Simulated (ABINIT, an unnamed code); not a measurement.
**SiC (P6_3mc): one start, several treatments of the self-energy**

Aim: compare treatments of exchange, screening and correlation for the gap of SiC (P6_3mc).

Program: ABINIT 10.8.3. Level of theory: PBE and many-body steps on it, plane waves. Results are calculated unless marked as measured.

**What was measured.**

- Gap 3.2 eV: experimental band gap quoted from earlier work; bulk crystal (quoted in “Local vibrational modes of Si vacancy spin qubits in SiC”, 2020, arxiv:2002.00067).

- Gap 3.285 eV: band gap at low temperature, quoted from earlier experiments; bulk crystal (quoted in “Excitation properties of the divacancy in 4H-SiC”, 2018, arxiv:1804.01167).

- Gap 3.26 eV: band gap of pure 4H-SiC, stated as experimental; bulk crystal (pure 4H-SiC, measurement details not given) (quoted in “IBIL Measurement and Optical Simulation of the DI Center in 4H-SiC”, 2023, pmc:10096426).

### Step 1. The structure

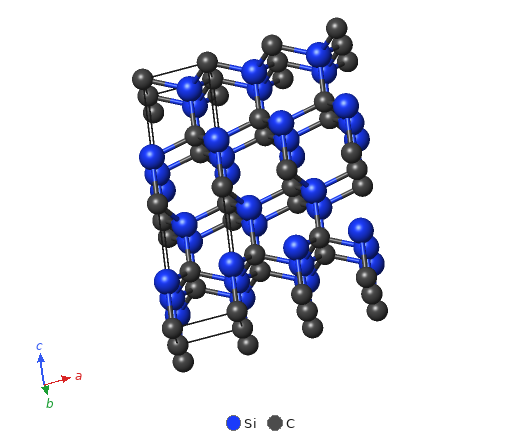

The starting structure, seen from a free direction (silicon blue, carbon dark grey). 3×2×1 cells are drawn. Bonds to atoms that aren't drawn are left out. Some periodic images of atoms are drawn too.

The cell and positions are those that the Materials Project relaxed with its own functionals (PBE, PBE+U or r2SCAN), kept fixed.

### Step 2. Empty states on the mesh, 3×3×2 mesh, 358 bands

This step: ABINIT 10.8.3; DFT, PBE, plane waves, norm-conserving pseudopotentials.

The sums over transitions need many empty states on a uniform mesh; this step solves for them.

Input file run.abi:

```
acell 3*1.0 Angstrom
rprim 
  3.075694149693 -0.000000000023 0.000000000000
  -1.537847074826 2.663629267917 0.000000000000
  0.000000000000 0.000000000000 10.070646480000
ntypat 2
znucl 14 6
natom 8
typat 1 1 1 1 2 2 2 2
xred 
  0.666666666667 0.333333333333 0.937841980000
  0.333333333333 0.666666666667 0.437841980000
  0.000000000000 0.000000000000 0.687894380000
  0.000000000000 0.000000000000 0.187894380000
  0.666666666667 0.333333333333 0.749802590000
  0.333333333333 0.666666666667 0.249802590000
  0.000000000000 0.000000000000 0.500460050000
  0.000000000000 0.000000000000 0.000460050000
pp_dirpath "pseudos"
pseudos "Si.upf, C.upf"
ecut 37
ngkpt 3 3 2
nshiftk 1
shiftk 0 0 0
kptopt 1
chksymbreak 0
iscf -2
irdden 1
istwfk *1
nband 358
nbdbuf 32
tolwfr 1e-09
nstep 60
prtvol 0
indata_prefix "in"
outdata_prefix "out"
tmpdata_prefix "tmp"
```

Command:

```
> OMP_NUM_THREADS=1 mpirun -n 4 abinit run.abi > log
```

Numbers of over 12 decimals in the logs are rounded to 6 here.

Output:

```text
.Version 10.8.3 of ABINIT. v10.8.2 released Aug 2026.

 Symmetries : space group P6_3 m c (#186); Bravais hP (primitive hexag.)
[... echo of the input left out ...]
== DATASET  1 ==================================================================
-   mpi_nproc: 4, omp_nthreads: 1 (-1 if OMP is not activated)

--- !DatasetInfo
iteration_state: {dtset: 1, }
dimensions: {natom: 8, nkpt: 6, mband: 358, nsppol: 1, nspinor: 1, nspden: 1, mpw: 6030, }
cutoff_energies: {ecut:  37.0, pawecutdg:  -1.0, }
[...]
5.16787    5.17741    5.18375    5.18375    5.18747    5.20065    5.21601    5.22814
   5.22869    5.22870    5.23048    5.23097    5.23097    5.25256    5.25257    5.27044
   5.28568    5.28673    5.28711    5.28763    5.28792    5.33569
 prteigrs : prtvol=0 or 1, do not print more k-points.

== END DATASET(S) ==============================================================
================================================================================

 -outvars: echo values of variables after computation  --------
            nband         358
             nkpt           6
          spgroup         186
 [... the other variables as echoed above ...]

 Calculation completed.
```

Elapsed: 4.6 min, on 4 MPI ranks of Arm Neoverse V1, shared host; peak memory 0.5 GiB; 18 min of CPU time.

This step gave:

* gap: 3.011 eV
* k of the valence top: 0, 0, 0
* k of the conduction bottom: 0.3333, 0, 0
* least direct gap: 3.856 eV
* k points computed: 6
* lowest point of the top converged band, above the valence top: 124.3914 eV

On this mesh the gap is 3.011 eV.

The density comes from a self-consistent run that is not shown.

### Step 3. Screening, 3×3×2 mesh, 142 bands, screening to 141.5 eV

The RPA dielectric matrix is built and inverted for each q.

This step: RPA screening on PBE, plane waves, norm-conserving pseudopotentials.

run.abi: that of step 2 with these lines changed.

```diff
@@ -26,10 +26,11 @@
 chksymbreak 0
-iscf -2
-irdden 1
 istwfk *1
-nband 358
-nbdbuf 32
-tolwfr 1e-09
-nstep 60
-prtvol 0
+occopt 1
+irdwfk 1
+optdriver 3
+nband 142
+ecuteps 5.2
+inclvkb 2
+awtr 1
+symchi 1
 indata_prefix "in"
```

Output:

```text
.Version 10.8.3 of ABINIT. v10.8.2 released Aug 2026.

 Symmetries : space group P6_3 m c (#186); Bravais hP (primitive hexag.)
[... echo of the input left out ...]
== DATASET  1 ==================================================================
-   mpi_nproc: 4, omp_nthreads: 1 (-1 if OMP is not activated)

--- !DatasetInfo
iteration_state: {dtset: 1, }
dimensions: {natom: 8, nkpt: 6, mband: 142, nsppol: 1, nspinor: 1, nspden: 1, mpw: 6030, }
cutoff_energies: {ecut:  37.0, pawecutdg:  -1.0, }
electrons: {nelect:   3.20000000E+01, charge:   0.00000000E+00, occopt:   1.00000000E+00, tsmear:   1.00000000E-02, }

 SCREENING: Calculation of the susceptibility and dielectric matrices

 Based on a program developped by R.W. Godby, V. Olevano, G. Onida, and L. Reining.
 Incorporated in ABINIT by V. Olevano, G.-M. Rignanese, and M. Torrent.
.Using double precision arithmetic ; gwpc =  8

[... cell and pseudopotentials left out ...]
--------------------------------------------------------------------------------

 ==== K-mesh for the wavefunctions ====
 Number of points in the irreducible wedge :     6
[... list of points left out ...]
 Together with 12 symmetry operations and time-reversal symmetry
 yields    18 points in the full Brillouin Zone.

 ==== Q-mesh for the screening function ====
 Number of points in the irreducible wedge :     6
[... list of points left out ...]
 Together with 12 symmetry operations and time-reversal symmetry
 yields    18 points in the full Brillouin Zone.

 setmesh: FFT mesh size selected  =    20x   20x   72
          total number of points  =        28800

 vcoul_init : cutoff-mode = AUXILIARY_FUNCTION
 q-points for optical limit:   1
     1)      0.000010    0.000020    0.000030

- screening: taking advantage of time-reversal symmetry
- Maximum band index for partially occupied states nbvw = 16
- Remaining bands to be divided among processors   nbcw = 126
- Number of bands treated by each node ~31

 Number of electrons calculated from density =   32.0000; Expected =   32.0000
 average of density, n =  0.057475
 r_s =    1.6075
 omega_plasma =   23.1257 [eV]

 calculating chi0 at frequencies [eV] :
  1    0.000000E+00    0.000000E+00
  2    0.000000E+00    2.312571E+01

--------------------------------------------------------------------------------
  q-point number  1        q = ( 0.000000, 0.000000, 0.000000) [r.l.u.]
--------------------------------------------------------------------------------
[... chi0 elements left out ...]
 For q-point:  0.000010 0.000020 0.000030
  dielectric constant =   9.4913
  dielectric constant without local fields =  10.3802

  Average fulfillment of the sum rule on Im[epsilon] for q-point    1 :     82.81  [%]
[... wings left out ...]
  q-point number  2        q = ( 0.333333, 0.000000, 0.000000) [r.l.u.]
--------------------------------------------------------------------------------
[... chi0 elements left out ...]
  Average fulfillment of the sum rule on Im[epsilon] for q-point    2 :     80.90  [%]

 [... 4 further q-points ...]
```

It took 38 s on 4 MPI ranks; peak memory 1 GiB.

Numbers from this step:

```yaml
eps_infinity_with_local_fields_on_this_mesh_along_the_program_s_q_direction: 9.491
the_same_without_local_fields: 10.38
plasma_frequency: 23.13 eV
plane_waves_in_the_screening_matrix: 301
```

Local fields lower ε∞ by 9 %. On a Γ-centred mesh this coarse the value itself is usually too large, while a short band sum pulls it down.

### Step 4. G0W0, Godby-Needs plasmon pole

The self-energy is evaluated for the states that the input lists, and the levels follow from it, in one-shot runs by the linearised quasiparticle equation.

This step: G0W0 on PBE, plane waves, norm-conserving pseudopotentials.

run.abi: that of step 3 with these lines changed.

```diff
@@ -29,8 +29,17 @@
 irdwfk 1
-optdriver 3
+optdriver 4
 nband 142
+gwcalctyp 0
+ecutsigx 37
+symsigma 1
+nkptgw 2
+kptgw 
+  0.0000000000 0.0000000000 0.0000000000
+  0.3333333333 0.0000000000 0.0000000000
+bdgw 
+  15 18
+  15 18
 ecuteps 5.2
-inclvkb 2
-awtr 1
-symchi 1
+irdscr 1
+ppmodel 1
 indata_prefix "in"
```

Output:

```text
.Version 10.8.3 of ABINIT. v10.8.2 released Aug 2026.

 Symmetries : space group P6_3 m c (#186); Bravais hP (primitive hexag.)
[... echo of the input left out ...]
== DATASET  1 ==================================================================
-   mpi_nproc: 4, omp_nthreads: 1 (-1 if OMP is not activated)

--- !DatasetInfo
iteration_state: {dtset: 1, }
dimensions: {natom: 8, nkpt: 6, mband: 142, nsppol: 1, nspinor: 1, nspden: 1, mpw: 6030, }
cutoff_energies: {ecut:  37.0, pawecutdg:  -1.0, }
electrons: {nelect:   3.20000000E+01, charge:   0.00000000E+00, occopt:   1.00000000E+00, tsmear:   1.00000000E-02, }

 SIGMA: Calculation of the GW corrections

 Based on a program developped by R.W. Godby, V. Olevano, G. Onida, and L. Reining.
 Incorporated in ABINIT by V. Olevano, G.-M. Rignanese, and M. Torrent.
.Using double precision arithmetic ; gwpc =  8

[... cell and pseudopotentials left out ...]
--------------------------------------------------------------------------------

 ==== K-mesh for the wavefunctions ====
 Number of points in the irreducible wedge :     6
[... list of points left out ...]
 Together with 12 symmetry operations and time-reversal symmetry
 yields    18 points in the full Brillouin Zone.

 ==== Q-mesh for screening function ====
 Number of points in the irreducible wedge :     6
[... list of points left out ...]
 Together with 12 symmetry operations and time-reversal symmetry
 yields    18 points in the full Brillouin Zone.

 vcoul_init : cutoff-mode = AUXILIARY_FUNCTION
 q-points for optical limit:   1
     1)      0.000010    0.000020    0.000030
 setmesh: FFT mesh size selected  =    27x   27x  108
          total number of points  =        78732

 Number of electrons calculated from density =   32.0000; Expected =   32.0000
 average of density, n =  0.057475
 r_s =    1.6075
 omega_plasma =   23.1257 [eV]

 === KS Band Gaps ===
  >>>> For spin  1
   Minimum direct gap =   3.8565 [eV], located at k-point      :   0.3333  0.0000  0.0000
   Fundamental gap    =   3.0114 [eV], Top of valence bands at :   0.0000  0.0000  0.0000
                                       Bottom of conduction at :   0.3333  0.0000  0.0000
 SIGMA fundamental parameters:
 PLASMON POLE MODEL  1
 number of plane-waves for SigmaX                 5975
 number of plane-waves for SigmaC and W            301
 number of plane-waves for wavefunctions          5975
 number of bands                                   142
 number of independent spin polarizations            1
 number of spinorial components                      1
 number of k-points in IBZ                           6
 number of q-points in IBZ                           6
 number of symmetry operations                      12
 number of k-points in BZ                           18
 number of q-points in BZ                           18
 number of frequencies for dSigma/dE                 9
 frequency step for dSigma/dE [eV]                0.25
 number of omega for Sigma on real axis              0
 max omega for Sigma on real axis  [eV]           0.00
 zcut for avoiding poles [eV]                     0.10

 EPSILON^-1 parameters (SCR file):
 dimension of the eps^-1 matrix on file            301
 dimension of the eps^-1 matrix used               301
 number of plane-waves for wavefunctions          5975
 number of bands                                   142
 number of q-points in IBZ                           6
 number of frequencies                               2
 number of real frequencies                          1
 number of imag frequencies                          1

 matrix elements of self-energy operator (all in [eV])

 Perturbative Calculation

--- !SelfEnergy_ee
iteration_state: {dtset: 1, }
kpoint     : [   0.000,    0.000,    0.000, ]
spin       : 1
KS_gap     :    5.111
QP_gap     :    5.919
Delta_QP_KS:    0.808
data: !SigmaeeData |
     Band     E0 <VxcDFT>   SigX SigC(E0)      Z dSigC/dE  Sig(E)    E-E0       E
       15   6.937 -15.028 -17.086   2.286   0.805  -0.242 -14.844   0.184   7.122
       16   6.937 -15.028 -17.086   2.286   0.805  -0.242 -14.844   0.184   7.122
       17  12.049 -12.102  -6.533  -4.354   0.816  -0.225 -11.110   0.992  13.041
       18  12.628 -12.011  -6.347  -4.459   0.815  -0.228 -11.030   0.981  13.609

--- !SelfEnergy_ee
iteration_state: {dtset: 1, }
kpoint     : [   0.333,    0.000,    0.000, ]
spin       : 1
KS_gap     :    3.856
QP_gap     :    4.596
Delta_QP_KS:    0.740
data: !SigmaeeData |
     Band     E0 <VxcDFT>   SigX SigC(E0)      Z dSigC/dE  Sig(E)    E-E0       E
       15   5.565 -14.060 -16.006   2.035   0.807  -0.239 -13.988   0.071   5.637
       16   6.092 -14.663 -16.967   2.382   0.804  -0.244 -14.601   0.062   6.154
       17   9.949 -10.768  -5.967  -3.835   0.829  -0.206  -9.967   0.801  10.750
       18  10.185 -10.837  -6.112  -3.752   0.829  -0.206 -10.030   0.807  10.991

== END DATASET(S) ==============================================================
================================================================================

 -outvars: echo values of variables after computation  --------
           etotal      0.0000000000E+00
            nband         142
             nkpt           6
          spgroup         186
 [... the other variables as echoed above ...]

 Calculation completed.
```

It took 15 s on 4 MPI ranks; peak memory 0.9 GiB; 61 s of CPU time.

Numbers from this step:

* G0W0 gap on the points computed: 3.628 eV
* starting gap on the mesh: 3.011 eV
* k of the valence top: 0, 0, 0
* k of the conduction bottom: 0.3333, 0, 0
* Z at the valence top: 0.805
* Z at the conduction bottom: 0.829
* least direct G0W0 gap on the computed points: 4.596 eV

The gap on the mesh goes from 3.01 eV to 3.63 eV, a correction of +0.62 eV.

### Step 5. G0W0, von der Linden-Horsch plasmon pole

run.abi: that of step 4 with these lines changed.

```diff
@@ -43,3 +43,3 @@
 irdscr 1
-ppmodel 1
+ppmodel 3
 indata_prefix "in"
```

Output:

```text
.Version 10.8.3 of ABINIT. v10.8.2 released Aug 2026.

 Symmetries : space group P6_3 m c (#186); Bravais hP (primitive hexag.)
[... echo of the input left out ...]
== DATASET  1 ==================================================================
-   mpi_nproc: 4, omp_nthreads: 1 (-1 if OMP is not activated)

--- !DatasetInfo
iteration_state: {dtset: 1, }
dimensions: {natom: 8, nkpt: 6, mband: 142, nsppol: 1, nspinor: 1, nspden: 1, mpw: 6030, }
cutoff_energies: {ecut:  37.0, pawecutdg:  -1.0, }
electrons: {nelect:   3.20000000E+01, charge:   0.00000000E+00, occopt:   1.00000000E+00, tsmear:   1.00000000E-02, }

 SIGMA: Calculation of the GW corrections

 Based on a program developped by R.W. Godby, V. Olevano, G. Onida, and L. Reining.
 Incorporated in ABINIT by V. Olevano, G.-M. Rignanese, and M. Torrent.
.Using double precision arithmetic ; gwpc =  8

[... cell and pseudopotentials left out ...]
--------------------------------------------------------------------------------

 ==== K-mesh for the wavefunctions ====
 Number of points in the irreducible wedge :     6
[... list of points left out ...]
 Together with 12 symmetry operations and time-reversal symmetry
 yields    18 points in the full Brillouin Zone.

 ==== Q-mesh for screening function ====
 Number of points in the irreducible wedge :     6
[... list of points left out ...]
 Together with 12 symmetry operations and time-reversal symmetry
 yields    18 points in the full Brillouin Zone.

 vcoul_init : cutoff-mode = AUXILIARY_FUNCTION
 q-points for optical limit:   1
     1)      0.000010    0.000020    0.000030
 setmesh: FFT mesh size selected  =    27x   27x  108
          total number of points  =        78732

 Number of electrons calculated from density =   32.0000; Expected =   32.0000
[...]
number of omega for Sigma on real axis              0
 max omega for Sigma on real axis  [eV]           0.00
 zcut for avoiding poles [eV]                     0.10

 EPSILON^-1 parameters (SCR file):
 dimension of the eps^-1 matrix on file            301
 dimension of the eps^-1 matrix used               301
 number of plane-waves for wavefunctions          5975
 number of bands                                   142
 number of q-points in IBZ                           6
 number of frequencies                               2
 number of real frequencies                          1
 number of imag frequencies                          1

 matrix elements of self-energy operator (all in [eV])

 Perturbative Calculation

--- !SelfEnergy_ee
iteration_state: {dtset: 1, }
kpoint     : [   0.000,    0.000,    0.000, ]
spin       : 1
KS_gap     :    5.111
QP_gap     :    5.932
Delta_QP_KS:    0.821
data: !SigmaeeData |
     Band     E0 <VxcDFT>   SigX SigC(E0)      Z dSigC/dE  Sig(E)    E-E0       E
       15   6.937 -15.028 -17.086   2.056   0.832  -0.202 -15.030  -0.001   6.936
       16   6.937 -15.028 -17.086   2.056   0.832  -0.202 -15.030  -0.001   6.936
       17  12.049 -12.102  -6.533  -4.599   0.844  -0.185 -11.283   0.819  12.868
[...]
--- !SelfEnergy_ee
iteration_state: {dtset: 1, }
kpoint     : [   0.333,    0.000,    0.000, ]
spin       : 1
KS_gap     :    3.856
QP_gap     :    4.573
Delta_QP_KS:    0.717
data: !SigmaeeData |
     Band     E0 <VxcDFT>   SigX SigC(E0)      Z dSigC/dE  Sig(E)    E-E0       E
[...]
17   9.949 -10.768  -5.967  -4.135   0.854  -0.171 -10.199   0.569  10.518
       18  10.185 -10.837  -6.112  -4.042   0.854  -0.171 -10.253   0.584  10.768

== END DATASET(S) ==============================================================
================================================================================

 -outvars: echo values of variables after computation  --------
           etotal      0.0000000000E+00
            nband         142
             nkpt           6
          spgroup         186
 [... the other variables as echoed above ...]

 Calculation completed.
```

Run time: 8.1 s. Hardware: 4 MPI ranks; peak memory 0.85 GiB.

Numbers from this step:

```yaml
g0w0_gap_on_the_points_computed: 3.582 eV
starting_gap_on_the_mesh: 3.011 eV
k_of_the_valence_top: 0, 0, 0
k_of_the_conduction_bottom: 0.3333, 0, 0
z_at_the_valence_top: 0.832
z_at_the_conduction_bottom: 0.854
least_direct_g0w0_gap_on_the_computed_points: 4.573 eV
```

Against G0W0 in ABINIT (3×3×2 mesh, 142 bands, screening to 141.5 eV, Godby-Needs plasmon pole), the gap moves by −0.046 eV.

### Step 6. G0W0, Hybertsen-Louie plasmon pole

run.abi: that of step 5 with these lines changed.

```diff
@@ -43,3 +43,3 @@
 irdscr 1
-ppmodel 3
+ppmodel 2
 indata_prefix "in"
```

Output:

```text
.Version 10.8.3 of ABINIT. v10.8.2 released Aug 2026.

 Symmetries : space group P6_3 m c (#186); Bravais hP (primitive hexag.)
[... echo of the input left out ...]
== DATASET  1 ==================================================================
-   mpi_nproc: 4, omp_nthreads: 1 (-1 if OMP is not activated)

--- !DatasetInfo
iteration_state: {dtset: 1, }
dimensions: {natom: 8, nkpt: 6, mband: 142, nsppol: 1, nspinor: 1, nspden: 1, mpw: 6030, }
cutoff_energies: {ecut:  37.0, pawecutdg:  -1.0, }
[...]
Band     E0 <VxcDFT>   SigX SigC(E0)      Z dSigC/dE  Sig(E)    E-E0       E
[...]
17   9.949 -10.768  -5.967  -4.036   0.847  -0.181 -10.120   0.648  10.597
       18  10.185 -10.837  -6.112  -3.947   0.847  -0.181 -10.178   0.659  10.843

== END DATASET(S) ==============================================================
================================================================================

 -outvars: echo values of variables after computation  --------
           etotal      0.0000000000E+00
            nband         142
             nkpt           6
          spgroup         186
 [... the other variables as echoed above ...]

 Calculation completed.
```

It took 15 s on 4 MPI ranks; peak memory 0.88 GiB; 60 s of CPU time.

Numbers from this step:

```
G0W0 gap on the points computed              : 3.665 eV
starting gap on the mesh                     : 3.011 eV
k of the valence top                         : 0, 0, 0
k of the conduction bottom                   : 0.3333, 0, 0
least direct G0W0 gap on the computed points : 4.643 eV
```

Against G0W0 in ABINIT (3×3×2 mesh, 142 bands, screening to 141.5 eV, Godby-Needs plasmon pole), the gap moves by +0.037 eV.

(Part 1 of 2 ends here.)

[Paths, hosts, dates, memory and timing lines, banners, echoed tables and standing remarks are left out of the program output.]

[Logs are printed without paths, hosts, clocks, repeated set-up lines and the standing remarks that a program may print on its own settings, such as how far it seeks lower states.]

[Runs of the session that timed out or met a known fault of the program may be left out.]

[Hosts, paths, dates, database ids (printed as entryN), source tags and the programs' standing remarks are cut or masked in the printed files.]

[G0W0 gaps are taken among the corrected bands and points alone; a level outside them can change the order at an edge.]

[Where the unnamed code stands beside ABINIT at settings called matched, ABINIT's density can come from a denser mesh and the files from another edition; pairs whose starting gaps differed by over 0.03 eV were left out, so agreement reads better than it is.]
